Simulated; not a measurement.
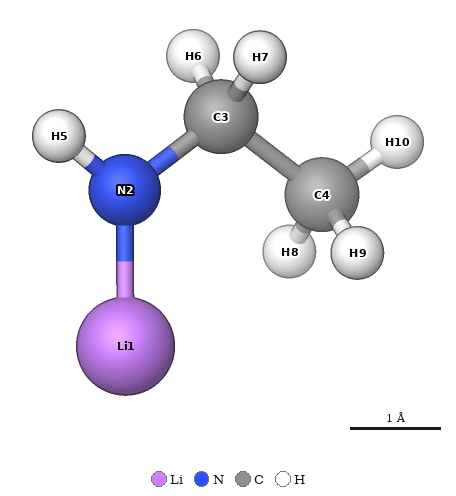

Figure 1. The structure as given in the input (ball-and-stick view, seen at a tilt; atoms are numbered from 1 in the order of the input). Sticks mark near contacts. Bond lengths as drawn: C–C 1.52 Å, C–H 1.09 to 1.11 Å, C–N 1.44 Å, H–N 1.01 Å and Li–N 1.74 Å.

# Single-point calculation of C2H6LiN

C2H6LiN, computed with RKS wB97M-V/def2-TZVPP.

The geometry comes from this level: PBE0-D4/def2-TZVP.

## Output
```
Functional definition: wB97M-V
  name "wB97M-V"
  cite "Mardirossian & Head-Gordon, J. Chem. Phys. 144, 214110 (2016) doi:10.1063/1.4952647"
  cite "Becke, J. Chem. Phys. 107, 8554 (1997) doi:10.1063/1.475007"
  cite "Vydrov & Van Voorhis, J. Chem. Phys. 133, 244103 (2010) doi:10.1063/1.3521275"
  # Of w^i u^j: cxij and so on, Table III.
  parameter omega = 0.3/bohr
  parameter cx = 0.15
  parameter cx01 = 1.007
  parameter cx10 = 0.259
  parameter css00 = 0.443
  parameter css04 = -1.437
  parameter css10 = -4.535
  parameter css20 = -3.390
  parameter css43 = 4.278
  parameter cos00 = 1.000
  parameter cos10 = 1.358
  parameter cos20 = 2.924
  parameter cos21 = -8.812
  parameter cos60 = -1.390
  parameter cos61 = 9.142
  parameter b = 6.0
  parameter c = 0.01
  gx(w, u) = 1 - cx + cx01*u + cx10*w
  gss(w, u) = css00 + css04*u^4 + css10*w + css20*w^2 + css43*w^4*u^3
  gos(w, u) = cos00 + cos10*w + (cos20 + cos21*u)*w^2 + (cos60 + cos61*u)*w^6
  exchange = spin_sum(e_x_unif_sr(omega)*gx(b97_w, b97_u_x)) + cx*exact_x_sr(omega) + exact_x_lr(omega)
  correlation = spin_sum(e_c_pw_mod_same_spin*gss(b97_w, b97_u_same))
      + integral(e_c_pw_mod_opposite_spin*gos(b97_w_opposite, b97_u_opposite)) + vv10(b, c)
1014 factors; their error is unknown
297 factors; integrals over basis functions are off by at most 2.4e-5 eV
mean field evaluation 1: about -3856.6142 eV, gradient 6.5e1 eV
mean field evaluation 2: about -3825.4509 eV, gradient 1.0e2 eV
mean field evaluation 4: about -3865.3241 eV, gradient 1.1e1 eV
mean field evaluation 8: about -3865.7110 eV, gradient 2.4e-1 eV
mean field evaluation 16: about -3865.7030 eV, gradient 3.3e-4 eV
mean field -3865.70298966 eV, -142.0619646024 hartree, gradient 3.2e-5 eV, S^2 0.000000; 0 other end points of the search recorded, 0 dependent functions left out
reference -3865.70304973 eV, -142.0619668098 hartree; 14, 14 occupied and 182, 182 virtual orbitals, 1014 factors
Total energy: -3865.70304973 eV, -142.0619668098 hartree
```

This output came from the following input.

## Input
```yaml
crystal:
  periodic: [false, false, false]
  atoms:
    - {symbol: Li, position_ang: [-2.116412, 0.174257, -1.182248]}
    - {symbol: N, position_ang: [-0.435779, 0.597243, -1.309619]}
    - {symbol: C, position_ang: [0.543885, 0.328472, -0.290939]}
    - {symbol: C, position_ang: [-0.101859, -0.368403, 0.893806]}
    - {symbol: H, position_ang: [0.021415, 1.061410, -2.085025]}
    - {symbol: H, position_ang: [1.371109, -0.316495, -0.643545]}
    - {symbol: H, position_ang: [1.035248, 1.243499, 0.091007]}
    - {symbol: H, position_ang: [-0.550155, -1.320092, 0.579369]}
    - {symbol: H, position_ang: [-0.890488, 0.262429, 1.324657]}
    - {symbol: H, position_ang: [0.612182, -0.590416, 1.691183]}
basis:
  gaussian: {orbitals: def2-TZVPP}
hamiltonian: {xc: {name: wB97M-V}}
```

Launched with:
```bash
dft run in.yaml --threads 2 --pin off --events-out ev --progress --plain --max-ram 4352MiB
```

## Summary

| quantity | value |
| --- | --- |
| outcome | converged |
| total energy | −3865.7030 eV |
| SCF solution under orbital rotations | stable |
| hardware | 2 threads of Arm Neoverse V1, 23 GiB of memory available, shared host |
| wall time | 9.5 s (CPU time 19 s) |
| peak memory | 0.39 GiB |
